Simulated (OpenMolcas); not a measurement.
# HF/6-311++G(d,p) run of CH3Cl (SMILES CCl)

What is the vertical electron affinity of CH3Cl at HF/6-311++G**? 

Program for the calculation: OpenMolcas 26.06.

**Experimental background.**

From NIST CCCBDB, for the gas: dipole moment 1.87 D.

The runs below are set against these values where they give the same quantity.

## Step 1: Starting point

CH3Cl: 5 atoms, total charge 0, spin state singlet. SMILES: `CCl`. Geometry: relaxed at PBE0-D4/def2-TZVP.

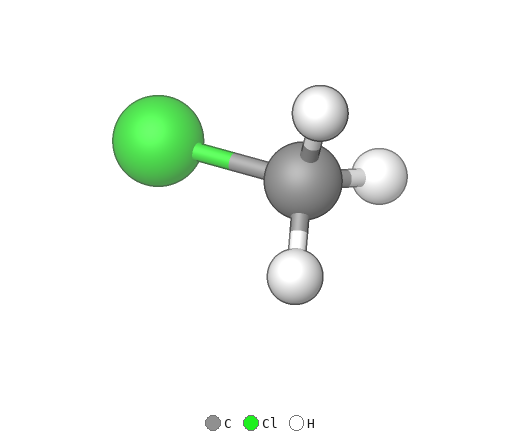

Viewed from a chosen angle; carbon grey, chlorine green, hydrogen white.

## Step 2: Energy and forces at HF/6-311++G(d,p)

The input, geom.xyz:

```xyz
5

C     -0.120900     0.010000     0.051300
Cl     1.469400    -0.290800    -0.672500
H     -0.284800    -0.715400     0.844700
H     -0.880000    -0.097100    -0.720100
H     -0.133800     1.019700     0.455100
```

The input, job.input:

```
>>> EXPORT MOLCAS_PRINT=2
&GATEWAY
BasLib = $CurrDir
Coord = geom.xyz
Basis = 6-311ppGss
Group = NoSym
&SEWARD
&SCF
PrOrbitals = 1 1
&ALASKA
```

The basis set 6-311++G** is read from a file made from the Basis Set Exchange's data (not shown).

Command:

```console
$ export MOLCAS_MEM=1860
$ pymolcas job.input > job.log
```

What it wrote:

```text
--- Start Module: gateway ---
[...]
--- Stop Module: gateway /rc=_RC_ALL_IS_WELL_ ---
[...]
      Basis functions           73
[...]
--- Start Module: scf ---
[...]
       Convergence after  10 Iterations
[...]
::    Total SCF energy                               -499.1323678000
[...]
      Total spin, S                                     0.0000000000
[...]
      Total electronic charge=   26.000000
      Total            charge=   -0.000000
[...]
      Dipole Moment (debye):
      Origin of the operator (angstrom)=    0.9726   -0.1968   -0.4464
                   X= -1.9932E+00               Y=  3.7704E-01               Z=  9.0716E-01           Total=  2.2221E+00
      Quadrupole Moment (debye*angstrom):
[...]
--- Stop Module: scf /rc=_RC_ALL_IS_WELL_ ---
[...]
--- Start Module: alaska ---
[...]
 *              Molecular gradients               *
 **************************************************
  Irreducible representation: a
 ------------------------------------------------------------------------------------------
                              X                       Y                       Z
 ------------------------------------------------------------------------------------------
  C1                1.12706905220064E-02   -2.17949134572204E-03   -5.07217691024930E-03
  CL2              -5.39896791843297E-03    1.02804199600492E-03    2.45596514521385E-03
  H3               -1.09482374897418E-03   -4.14270091465152E-03    4.62985227362100E-03
  H4               -4.55737456737015E-03   -5.88372776158391E-04   -4.41327253685886E-03
  H5               -2.19524287206396E-04    5.88252304054482E-03    2.39963202830884E-03
 ------------------------------------------------------------------------------------------
--- Stop Module: alaska /rc=_RC_ALL_IS_WELL_ ---
[...]
```

It took 4.5 s on 1 thread of Arm Neoverse V1, shared host; peak memory 0.42 GiB.

## Step 3: The doublet anion

geom.xyz is that of step 2.

The input, job.input:

```
>>> EXPORT MOLCAS_PRINT=2

&GATEWAY
  BasLib
  $CurrDir
  Coord
  geom.xyz
  Basis
  6-311ppGss
  Group
  NoSym

&SEWARD

&SCF
  UHF
  Charge
  -1
  Spin
  2
  PrOrbitals
  1 1

&ALASKA
```

The basis set 6-311++G** is read from a file made from the Basis Set Exchange's data (not shown).

Command:

```console
$ export MOLCAS_MEM=1860
$ pymolcas job.input > job.log
```

What it wrote:

```text
--- Start Module: gateway ---
[...]
--- Stop Module: gateway /rc=_RC_ALL_IS_WELL_ ---
[...]
      Basis functions           73
[...]
--- Start Module: scf ---
[...]
       Convergence after  16 Iterations
[...]
::    Total SCF energy                               -499.0954633257
[...]
      Total spin, S                                     0.5001250089
[...]
      Total electronic charge=   27.000000
      Total            charge=   -1.000000
[...]
      Dipole Moment (debye):
      Origin of the operator (angstrom)=    0.9726   -0.1968   -0.4464
                   X=  8.1352E+00               Y= -1.5388E+00               Z= -3.7023E+00           Total=  9.0696E+00
      Center of Charge (angstrom)
[...]
--- Stop Module: scf /rc=_RC_ALL_IS_WELL_ ---
[...]
--- Start Module: alaska ---
[...]
 *              Molecular gradients               *
 **************************************************
  Irreducible representation: a
 ------------------------------------------------------------------------------------------
                              X                       Y                       Z
 ------------------------------------------------------------------------------------------
  C1                1.79870413630798E-02   -3.45027862943326E-03   -8.12900626902380E-03
  CL2              -1.35890240754772E-02    2.57753457880350E-03    6.18348418065473E-03
  H3               -4.34557820584963E-04   -5.13259223794460E-03    5.15125981135967E-03
  H4               -4.57751009475116E-03   -8.71425399086023E-04   -5.68122547670713E-03
  H5                6.14050627743001E-04    6.87676168771079E-03    2.47548775371254E-03
 ------------------------------------------------------------------------------------------
--- Stop Module: alaska /rc=_RC_ALL_IS_WELL_ ---
[...]
```

Run time: 5.4 s. Hardware: 1 thread of Arm Neoverse V1, shared host; peak memory 0.42 GiB.

## Step 4: Summary of results

Level: HF/6-311++G**.

| quantity | value |
| --- | --- |
| singlet CH3Cl: total energy | -499.13237 Eh |
| singlet CH3Cl: dipole moment | 2.22 D |
| singlet CH3Cl: HOMO energy | -11.86 eV |
| singlet CH3Cl: LUMO energy | 1.04 eV |
| singlet CH3Cl: HOMO–LUMO gap | 12.90 eV |
| singlet CH3Cl: largest force on an atom | 0.645 eV/Å |
| doublet anion: total energy | -499.09546 Eh |
| doublet anion: HOMO energy (highest over α and β) | 0.96 eV |
| doublet anion: LUMO energy (lowest over α and β) | 4.61 eV |
| doublet anion: ⟨S²⟩ | 0.750 |
| doublet anion: largest force on an atom | 1.030 eV/Å |
| vertical electron affinity (to the doublet anion) | -1.004 eV |

**Reading.** The anion lies 1.00 eV (97 kJ/mol) above the neutral: the electron isn't bound at this level, and such a value depends on the basis. Hartree–Fock misses the correlation that binds many anions. The largest force (singlet CH3Cl) is 0.65 eV/Å: the shape isn't a stationary point for this species at this level. Mulliken charges (singlet CH3Cl) run from -0.53 on C1 to +0.16 on H3; in a basis this large or diffuse they mean little. At HF/6-311++G**: Experiment gives 1.87 D for the dipole moment (NIST CCCBDB), so the computed value is 0.35 D (19 %) too high. The HOMO (doublet anion) lies at positive energy, 0.96 eV: the electron is unbound at this level or held by a compact basis; values depend on the basis.
